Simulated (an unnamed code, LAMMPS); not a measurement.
**An extra electron or hole in glassy 63GeO2-33Na2O-3Sc2O3 (mol %) (92 atoms)**

Does an extra electron or hole in glassy 63GeO2-33Na2O-3Sc2O3 (mol %) (92 atoms) stay spread out, or do the atoms trap it?

Method: Kohn-Sham DFT, PBE, PAW (set soft_2), plane waves, in the unnamed code.

**1. The starting structure**

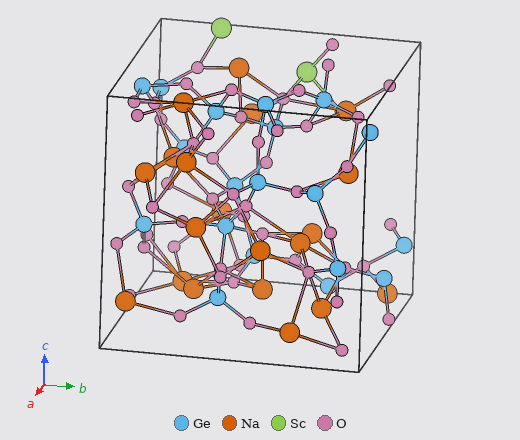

The cell as given, slightly off an axis (germanium blue, sodium orange, scandium green, oxygen pink). Some periodic images of atoms are drawn too.

The cell holds 92 atoms: 19 Ge, 20 Na, 2 Sc and 51 O. Its edges and angles: a = 10.931 Å, b = 10.931 Å, c = 10.931 Å, α = 90.0°, β = 90.0°, γ = 90.0°. 92 atoms (19 Ge, 20 Na, 2 Sc, 51 O) placed at random at 3.5 g/cm³, melted at 4000 K for 10 ps at fixed volume with the Morse and Coulomb pair potential with partial charges (Pedone, Malavasi, Menziani, Cormack and Segre, J. Phys. Chem. B 110, 11780 (2006)). Quenched from 4000 K to 300 K at 25 K/ps and fixed volume, held 10 ps at zero pressure, then minimised at fixed cell.

What the set-up can't give: The quench rate of 25 K/ps far exceeds what a furnace or splat quench reaches, so expect more defects and frozen-in strain than in a real sample. The starting topology of bonds comes from the classical model, and needn't be the one that DFT or experiment would give. The Brillouin zone is sampled at Γ only, in a cell whose shortest periodic width is 11 Å.

**2. Single point at the start**

The forces at the start show how far the geometry lies from a minimum of this functional.

Contents of input.yaml:

```yaml
crystal:
  lattice:
    - [10.93102, 0.0, 0.0]
    - [0.0, 10.93102, 0.0]
    - [0.0, 0.0, 10.93102]
  atoms:
    - { symbol: Ge, position: [0.73811, 0.53646, 0.62862] }
    - { symbol: Ge, position: [0.21976, 0.05108, 0.79947] }
    - { symbol: Ge, position: [0.44518, 0.97646, 0.19977] }
    - { symbol: Ge, position: [0.80652, 0.41069, 0.181] }
    - { symbol: Ge, position: [0.14142, 0.98983, 0.23918] }
    - { symbol: Ge, position: [0.50391, 0.03484, 0.89105] }
    - { symbol: Ge, position: [0.71044, 0.55143, 0.93032] }
    - { symbol: Ge, position: [0.65097, 0.08718, 0.393] }
    - { symbol: Ge, position: [0.87564, 0.88178, 0.36143] }
    - { symbol: Ge, position: [0.21107, 0.7174, 0.07269] }
    - { symbol: Ge, position: [0.4643, 0.72649, 0.88956] }
    - { symbol: Ge, position: [0.88878, 0.78796, 0.65443] }
    - { symbol: Ge, position: [0.33255, 0.51759, 0.71865] }
    - { symbol: Ge, position: [0.81081, 0.97661, 0.89013] }
    - { symbol: Ge, position: [0.30114, 0.36302, 0.4644] }
    - { symbol: Ge, position: [0.23729, 0.43338, 0.17584] }
    - { symbol: Ge, position: [0.55432, 0.3315, 0.83419] }
    - { symbol: Ge, position: [0.10684, 0.12749, 0.53248] }
    - { symbol: Ge, position: [0.58272, 0.38862, 0.3946] }
    - { symbol: Na, position: [0.85855, 0.32818, 0.46744] }
    - { symbol: Na, position: [0.86648, 0.28475, 0.72347] }
    - { symbol: Na, position: [0.19319, 0.76043, 0.76542] }
    - { symbol: Na, position: [0.61104, 0.68283, 0.36221] }
    - { symbol: Na, position: [0.0612, 0.37304, 0.67752] }
    - { symbol: Na, position: [0.53902, 0.26385, 0.1198] }
    - { symbol: Na, position: [0.92945, 0.59287, 0.42145] }
    - { symbol: Na, position: [0.59386, 0.85528, 0.64918] }
    - { symbol: Na, position: [0.90069, 0.71015, 0.09947] }
    - { symbol: Na, position: [0.76633, 0.1082, 0.63512] }
    - { symbol: Na, position: [0.03439, 0.91027, 0.00778] }
    - { symbol: Na, position: [0.51825, 0.52485, 0.13576] }
    - { symbol: Na, position: [0.48546, 0.1609, 0.6147] }
    - { symbol: Na, position: [0.28772, 0.1723, 0.064] }
    - { symbol: Na, position: [0.76964, 0.24749, 0.92643] }
    - { symbol: Na, position: [0.03658, 0.26489, 0.27195] }
    - { symbol: Na, position: [0.67392, 0.78446, 0.13319] }
    - { symbol: Na, position: [0.25962, 0.35625, 0.91771] }
    - { symbol: Na, position: [0.86509, 0.06793, 0.15194] }
    - { symbol: Na, position: [0.36178, 0.67802, 0.32393] }
    - { symbol: Sc, position: [0.01534, 0.56953, 0.84653] }
    - { symbol: Sc, position: [0.02042, 0.23661, 0.99094] }
    - { symbol: O, position: [0.66015, 0.51875, 0.76247] }
    - { symbol: O, position: [0.36625, 0.3836, 0.10431] }
    - { symbol: O, position: [0.65888, 0.47926, 0.50539] }
    - { symbol: O, position: [0.50722, 0.86864, 0.84728] }
    - { symbol: O, position: [0.66386, 0.38914, 0.24961] }
    - { symbol: O, position: [0.96442, 0.1795, 0.56505] }
    - { symbol: O, position: [0.7643, 0.69376, 0.6143] }
    - { symbol: O, position: [0.34463, 0.71545, 0.98936] }
    - { symbol: O, position: [0.87854, 0.47119, 0.61879] }
    - { symbol: O, position: [0.4236, 0.40194, 0.77798] }
    - { symbol: O, position: [0.08307, 0.09424, 0.12998] }
    - { symbol: O, position: [0.91534, 0.85708, 0.51284] }
    - { symbol: O, position: [0.90722, 0.43768, 0.29566] }
    - { symbol: O, position: [0.19297, 0.8467, 0.1586] }
    - { symbol: O, position: [0.65053, 0.26715, 0.72987] }
    - { symbol: O, position: [0.20506, 0.25578, 0.53368] }
    - { symbol: O, position: [0.30562, 0.48216, 0.56868] }
    - { symbol: O, position: [0.67238, 0.23848, 0.4246] }
    - { symbol: O, position: [0.16999, 0.17928, 0.87479] }
    - { symbol: O, position: [0.19391, 0.51675, 0.79038] }
    - { symbol: O, position: [0.66667, 0.03724, 0.87801] }
    - { symbol: O, position: [0.83676, 0.62443, 0.87191] }
    - { symbol: O, position: [0.12679, 0.35837, 0.09561] }
    - { symbol: O, position: [0.58751, 0.65454, 0.9576] }
    - { symbol: O, position: [0.01057, 0.70507, 0.70136] }
    - { symbol: O, position: [0.55276, 0.07134, 0.27052] }
    - { symbol: O, position: [0.77902, 0.53166, 0.08285] }
    - { symbol: O, position: [0.4833, 0.8317, 0.23958] }
    - { symbol: O, position: [0.48242, 0.51125, 0.34396] }
    - { symbol: O, position: [0.78408, 0.01131, 0.35053] }
    - { symbol: O, position: [0.30388, 0.03162, 0.23986] }
    - { symbol: O, position: [0.63491, 0.40406, 0.95119] }
    - { symbol: O, position: [0.79982, 0.75582, 0.31235] }
    - { symbol: O, position: [0.96586, 0.38433, 0.87665] }
    - { symbol: O, position: [0.40478, 0.65172, 0.76046] }
    - { symbol: O, position: [0.90845, 0.09929, 0.90445] }
    - { symbol: O, position: [0.11748, 0.06802, 0.38815] }
    [... 8 atom lines left out ...]
    - { symbol: O, position: [0.15998, 0.04301, 0.65347] }
    - { symbol: O, position: [0.84093, 0.89804, 0.75672] }
    - { symbol: O, position: [0.08633, 0.67854, 0.98752] }
    - { symbol: O, position: [0.50228, 0.20406, 0.91515] }
    - { symbol: O, position: [0.18838, 0.92364, 0.87908] }
    - { symbol: O, position: [0.37809, 0.05896, 0.78642] }
kpoints:
  mp_grid: { grid: [1, 1, 1] }
hamiltonian:
  xc: pbe
scf:
  occupations: { method: gaussian, width: 0.025 }
output:
  forces: true
```

The run is started by

```console
$ dft run input.yaml --threads 4 --pin off --max-ram 8192MiB --backend cpu --events-out ev --progress --plain --runs-dir out
```

Numbers of over 12 decimals in the logs are rounded to 6 here.

Output:

```text
Engine: dft, x86_64-unknown-linux-gnu
Pseudopotentials: kind: paw
Pseudopotential: Ge, paw, valence charge 14, recommended cutoff 420 eV (normal), Ge.paw
Pseudopotential: Na, paw, valence charge 9, recommended cutoff 420 eV (normal), Na.paw
Pseudopotential: Sc, paw, valence charge 11, recommended cutoff 420 eV (normal), Sc.paw
Pseudopotential: O, paw, valence charge 6, recommended cutoff 420 eV (normal), O.paw
[... 5 lines on functional and potentials left out ...]
Crystal: 92 atoms, lattice volume = 1306.117 Å³
Basis set: ecut = 420 eV, 25533 PW (Γ), exchange–correlation on 150×150×150 points (8 copies of the dense FFT grid, shifted against one another)
Bands: 479, of which v1, the nominal top of the filled ones, is band 387 counted from 1 (386 counted from 0)
Symmetry: 1 space group operations
Space group: P1 (ITA 1), of the structure as read, at distance tolerance 1.1e-4 Å
k-points: 1
[... 9 lines on functional and potentials left out ...]
Initial density: superposition of atomic densities (neutral atoms: chi_scale 0, normalization atom), corrected by the library's trained network
Initial wavefunctions: pseudopotential atomic-orbital guess
Functional: x = pbe(κ = 0.804, μ = 0.219515), c = pbe(β = 0.066725)
SCF iter   1: F=—  HF=-144569.318028 eV  |F-HF|=—  |Δ(HF+E_count)|=         —  Δρ=2.21e-3  dr2=7.87e-2  ethr=1.77e-3  ⟨swp⟩=6.0  Hψ=1848  notcnv=0  defer=63
preconditioner: auto → Resta (q_TF=auto, 2.500 Å⁻¹)  ε∞=2.7  [insulator: Δε(μ)=2.153 eV  Ē_g=21.279 eV  σ=0.025 eV  W_gap=1.00  n_scr=340 (ndim 8)  ℏωp=27.8 eV  f_vac=0.207  D(μ)=0.00/eV (n_scr^D=0)  ε∞_Penn≈2.7]
SCF iter   2: F=—  HF=-144569.315550 eV  |F-HF|=—  |Δ(HF+E_count)|=   2.48e-3  Δρ=1.20e-3  dr2=1.64e-2  ethr=1.02e-5  ⟨swp⟩=2.0  Hψ=710  notcnv=0  defer=88
SCF iter   3: F=—  HF=-144569.318677 eV  |F-HF|=—  |Δ(HF+E_count)|=   3.13e-3  Δρ=5.20e-4  dr2=5.17e-3  ethr=2.12e-6  ⟨swp⟩=2.0  Hψ=566  notcnv=0  defer=57
automatic band count: iteration 3 solves 448 bands in place of 479: the levels show a gap, and the empty bands left out lie too high to hold charge; the band table lists the bands solved (type scf.n_extra_bands for more)
SCF iter   4: F=—  HF=-144569.320536 eV  |F-HF|=—  |Δ(HF+E_count)|=   1.86e-3  Δρ=2.21e-4  dr2=7.25e-4  ethr=6.69e-7  ⟨swp⟩=2.0  Hψ=563  notcnv=0  defer=57
SCF iter   5: F=—  HF=-144569.320633 eV  |F-HF|=—  |Δ(HF+E_count)|=   9.74e-5  Δρ=1.23e-4  dr2=2.14e-4  ethr=9.37e-8  ⟨swp⟩=2.0  Hψ=584  notcnv=0  defer=57
SCF iter   6: F=—  HF=-144569.320662 eV  |F-HF|=—  |Δ(HF+E_count)|=   2.90e-5  Δρ=4.88e-5  dr2=3.41e-5  ethr=2.76e-8  ⟨swp⟩=2.0  Hψ=546  notcnv=0  defer=57
SCF iter   7: F=—  HF=-144569.318605 eV  |F-HF|=—  |Δ(HF+E_count)|=   2.06e-3  Δρ=1.90e-5  dr2=5.85e-6  ethr=4.41e-9  ⟨swp⟩=2.0  Hψ=774  notcnv=0  defer=57
SCF iter   8: F=—  HF=-144569.318606 eV  |F-HF|=—  |Δ(HF+E_count)|=   1.02e-6  Δρ=8.53e-6  dr2=1.18e-6  ethr=7.56e-10  ⟨swp⟩=2.0  Hψ=756  notcnv=0  defer=57
SCF iter   9: F=—  HF=-144569.318606 eV  |F-HF|=—  |Δ(HF+E_count)|=   1.74e-7  Δρ=3.74e-6  dr2=2.09e-7  ethr=1.52e-10  ⟨swp⟩=2.0  Hψ=756  notcnv=0  defer=57
SCF iter  10: F=-144569.318606 eV  HF=-144569.318606 eV  |F-HF|=1.99e-8  |Δ(HF+E_count)|=   3.14e-8  Δρ=1.61e-6  dr2=3.76e-8  ethr=1.29e-11  ⟨swp⟩=4.0  Hψ=1380  notcnv=0
SCF 1 converged in 10 iterations: F = -144569.318606 eV  dr2 = 3.76e-8
  greatest PAW one-centre occupation: 0.999 electrons in one spin orbital (limit 2), on the Na atom at site 19 (counted from 0), in its partial waves of l = 0
SCF converged after 10 iterations
Free energy (F): -144569.318606 eV
Harris-Foulkes:  -144569.318606 eV  (|F-HF|=1.99e-8)
Internal energy: -144569.318606 eV  (E = F + TS)
E sigma→0 (E₀):  -144569.318606 eV
Fermi energy:    5.752591 eV
--- Per-component energies (eV) ---
  E_band       = -8946.970705
  E_kinetic    = 14084.164356
  E_local      = -110958.680575  (includes V_loc(G=0)·N_el)
  E_nonlocal   = 13029.116669
  E_hartree    = 45610.140075
  E_xc         = -6195.221857
  E_vxc        = -7305.907746  (∫ρ·V_xc dr)
  E_paw        = -53757.968936  (= ΣΔE_a)
  E_vpaw       = -9016.068786  (= ΣTr[D̂ρ^β])
  E_aug_tail   = 0.132668  (compensation charges beyond the density's cutoff)
  E_ewald      = -46381.001006
  E_smearing   = -0.000000  (= −TS)
  E_closure    = -0.000000  (closes the sum)
  Σ components = -144569.318606   (vs F -144569.318606, Δ=0.00e0)
--- Forces (eV/Å), atoms counted from 1 ---
  atom   1  Ge     0.39382313    -0.61857571     1.42216425
  atom   2  Ge    -0.52638818    -0.45262718     0.99476912
  atom   3  Ge     0.24558208    -1.43873422     0.59904767
  atom   4  Ge     0.58155947    -0.52938391     0.64920000
  atom   5  Ge     0.33581619     0.28168898     0.38852421
  atom   6  Ge    -0.73881801     0.07952855     0.68621987
  atom   7  Ge     0.43622215    -1.04011467    -2.36361162
  atom   8  Ge    -1.04414702    -1.16545240     0.25804495
  atom   9  Ge    -0.85729298    -0.35441855     1.02154890
  atom  10  Ge    -0.00518273    -0.17594893    -0.23356463
  atom  11  Ge    -0.34045802    -0.19671704     0.20265767
  atom  12  Ge     0.08994631    -0.84831765    -0.18285794
  atom  13  Ge     0.74243965    -0.72453216     0.69805263
  atom  14  Ge     0.03046698    -0.92472367     0.87395101
[...]
atom  91  O     -0.47044287    -1.43179503     0.48107452
  atom  92  O      2.17455870     0.29431878    -1.34109561
  max |Σ_I F_I| component: 7.81e-5 eV/Å
```

Run time: 14 s. Hardware: 4 threads of Intel Xeon 6975P-C (Granite Rapids), shared host; peak memory 2.1 GiB.

Reading the cycles: dr2 is the Hartree energy of the density residual (eV), the measure of convergence; HF is the Harris–Foulkes estimate of the energy, which meets the free energy F at convergence.

The r.m.s. force at the start is 0.89 eV/Å.

**3. Relaxation**

With the cell held, the atoms are moved downhill towards a nearby minimum.

Contents of input.yaml:

```yaml
crystal:
  lattice:
    - [10.93102, 0.0, 0.0]
    - [0.0, 10.93102, 0.0]
    - [0.0, 0.0, 10.93102]
  atoms:
    [... the 92 atom lines of step 2 ...]
kpoints:
  mp_grid: { grid: [1, 1, 1] }
hamiltonian:
  xc: pbe
scf:
  occupations: { method: gaussian, width: 0.025 }
output:
  forces: true
relax:
  f_tol: 0.05
  max_steps: 120
```

Output:

```text
[...]
Crystal: 92 atoms, lattice volume = 1306.117 Å³
Basis set: ecut = 420 eV, 25533 PW (Γ), exchange–correlation on 150×150×150 points (8 copies of the dense FFT grid, shifted against one another)
Bands: 479, of which v1, the nominal top of the filled ones, is band 387 counted from 1 (386 counted from 0)
Symmetry: 1 space group operations
[...]
k-points: 1
[...]
SCF iter   1: F=—  HF=-144569.318026 eV  |F-HF|=—  |Δ(HF+E_count)|=         —  Δρ=2.21e-3  dr2=7.87e-2  ethr=1.77e-3  ⟨swp⟩=6.0  Hψ=1848  notcnv=0  defer=63
[...]
SCF iter   5: F=—  HF=-144569.318576 eV  |F-HF|=—  |Δ(HF+E_count)|=   1.09e-4  Δρ=1.23e-4  dr2=2.14e-4  ethr=9.37e-8  ⟨swp⟩=2.0  Hψ=584  notcnv=0  defer=88
SCF iter   6: F=-144569.318590 eV  HF=-144569.318604 eV  |F-HF|=1.44e-5  |Δ(HF+E_count)|=   2.84e-5  Δρ=4.86e-5  dr2=3.39e-5  ethr=8.07e-9  ⟨swp⟩=2.0  Hψ=1413  notcnv=0
SCF 1 converged in 6 iterations: F = -144569.318590 eV  dr2 = 3.39e-5
[...]
relax step   1: F+E_penalty+E_count = -144569.31858999 eV  Δ(F+E_penalty+E_count) = +0.000e0 eV  max|allowed force component| = 2.364e0 eV/Å  Δτ_max = 0.0000 Å  (6 SCF iters, dr2 threshold 6.25e-5 eV, accepted)
[...]
relax step   2: F+E_penalty+E_count = -144573.92081438 eV  Δ(F+E_penalty+E_count) = -4.602e0 eV  max|allowed force component| = 1.293e0 eV/Å  Δτ_max = 0.1586 Å  (7 SCF iters, dr2 threshold 1.00e-4 eV, accepted)
[...]
relax step   3: F+E_penalty+E_count = -144576.11496321 eV  Δ(F+E_penalty+E_count) = -2.194e0 eV  max|allowed force component| = 4.549e-1 eV/Å  Δτ_max = 0.1950 Å  (7 SCF iters, dr2 threshold 1.00e-4 eV, accepted)
relax step   4: F+E_penalty+E_count = -144576.85918616 eV  Δ(F+E_penalty+E_count) = -7.442e-1 eV  max|allowed force component| = 2.826e-1 eV/Å  Δτ_max = 0.2000 Å  (8 SCF iters, dr2 threshold 2.56e-5 eV, accepted)
relax step   5: F+E_penalty+E_count = -144577.11791061 eV  Δ(F+E_penalty+E_count) = -2.587e-1 eV  max|allowed force component| = 4.391e-1 eV/Å  Δτ_max = 0.1923 Å  (8 SCF iters, dr2 threshold 9.89e-6 eV, accepted)
relax step   6: F+E_penalty+E_count = -144577.25485225 eV  Δ(F+E_penalty+E_count) = -1.369e-1 eV  max|allowed force component| = 2.659e-1 eV/Å  Δτ_max = 0.2000 Å  (6 SCF iters, dr2 threshold 7.44e-5 eV, accepted)
relax step   7: F+E_penalty+E_count = -144577.35801797 eV  Δ(F+E_penalty+E_count) = -1.032e-1 eV  max|allowed force component| = 1.201e-1 eV/Å  Δτ_max = 0.1952 Å  (7 SCF iters, dr2 threshold 2.59e-5 eV, accepted)
relax step   8: F+E_penalty+E_count = -144577.41436275 eV  Δ(F+E_penalty+E_count) = -5.634e-2 eV  max|allowed force component| = 3.794e-1 eV/Å  Δτ_max = 0.2000 Å  (9 SCF iters, dr2 threshold 2.94e-6 eV, accepted)
relax step   9: F+E_penalty+E_count = -144577.46927608 eV  Δ(F+E_penalty+E_count) = -5.491e-2 eV  max|allowed force component| = 1.426e-1 eV/Å  Δτ_max = 0.2000 Å  (7 SCF iters, dr2 threshold 2.94e-5 eV, accepted)
relax step  10: F+E_penalty+E_count = -144577.48062550 eV  Δ(F+E_penalty+E_count) = -1.135e-2 eV  max|allowed force component| = 1.462e-1 eV/Å  Δτ_max = 0.0848 Å  (7 SCF iters, dr2 threshold 2.87e-6 eV, accepted)
relax step  11: F+E_penalty+E_count = -144577.49076549 eV  Δ(F+E_penalty+E_count) = -1.014e-2 eV  max|allowed force component| = 9.260e-2 eV/Å  Δτ_max = 0.0292 Å  (6 SCF iters, dr2 threshold 3.02e-6 eV, accepted)
relax step  12: F+E_penalty+E_count = -144577.47827609 eV  Δ(F+E_penalty+E_count) = +1.249e-2 eV  max|allowed force component| = 2.342e-1 eV/Å  Δτ_max = 0.2000 Å  (9 SCF iters, dr2 threshold 3.44e-6 eV, rejected (line search))
relax step  13: F+E_penalty+E_count = -144577.50672131 eV  Δ(F+E_penalty+E_count) = -1.596e-2 eV  max|allowed force component| = 4.886e-2 eV/Å  Δτ_max = 0.0980 Å  (10 SCF iters, accepted)
relax step  14: F+E_penalty+E_count = -144577.50726447 eV  Δ(F+E_penalty+E_count) = -5.432e-4 eV  max|allowed force component| = 9.113e-2 eV/Å  Δτ_max = 0.0852 Å  (9 SCF iters, accepted)
[...]
relax step  15: F+E_penalty+E_count = -144577.51065336 eV  Δ(F+E_penalty+E_count) = -3.389e-3 eV  max|allowed force component| = 2.838e-2 eV/Å  Δτ_max = 0.0438 Å  (8 SCF iters, accepted)
SCF converged after 8 iterations
Free energy (F): -144577.510653 eV
[...]
Internal energy: -144577.510653 eV  (E = F + TS)
E sigma→0 (E₀):  -144577.510653 eV
Fermi energy:    5.448914 eV
[...]
Σ components = -144577.510653   (vs F -144577.510653, Δ=0.00e0)
--- Forces (eV/Å), atoms counted from 1 ---
  atom   1  Ge     0.01845398    -0.02565258    -0.00776568
  atom   2  Ge    -0.00868811     0.00287432    -0.00136233
  atom   3  Ge    -0.02063969    -0.01136051    -0.00980731
  atom   4  Ge     0.00334458     0.00815945     0.00413017
[...]
atom  92  O      0.00438531    -0.00157599    -0.00094603
  max |Σ_I F_I| component: 1.46e-4 eV/Å
--- Relaxed structure (15 steps of the walk, 14 accepted, 0 SCFs on fresh bases) ---
  F+E_penalty+E_count = -144577.51065336 eV   max|allowed force component| = 2.838e-2 eV/Å
  atoms:
    - { symbol: Ge, position: [0.743972, 0.533532, 0.626313] }
    - { symbol: Ge, position: [0.230340, 0.052528, 0.795955] }
    - { symbol: Ge, position: [0.435163, 0.954603, 0.210658] }
    - { symbol: Ge, position: [0.806535, 0.409060, 0.174452] }
[...]
- { symbol: O, position: [0.395030, 0.072511, 0.777646] }
```

It took 89 s on 4 threads; peak memory 2 GiB.

The relaxation converged after 15 steps, 8.19 eV below its start, with a largest force component of 0.028 eV/Å.

(Continued in part 2 of 4.)

[Logs are printed without paths, hosts, clocks, repeated set-up lines and the standing remarks that a program may print on its own settings, such as how far it seeks lower states.]

[Hosts, paths, dates, database ids (printed as entryN), source tags and the programs' standing remarks are cut or masked in the printed files.]
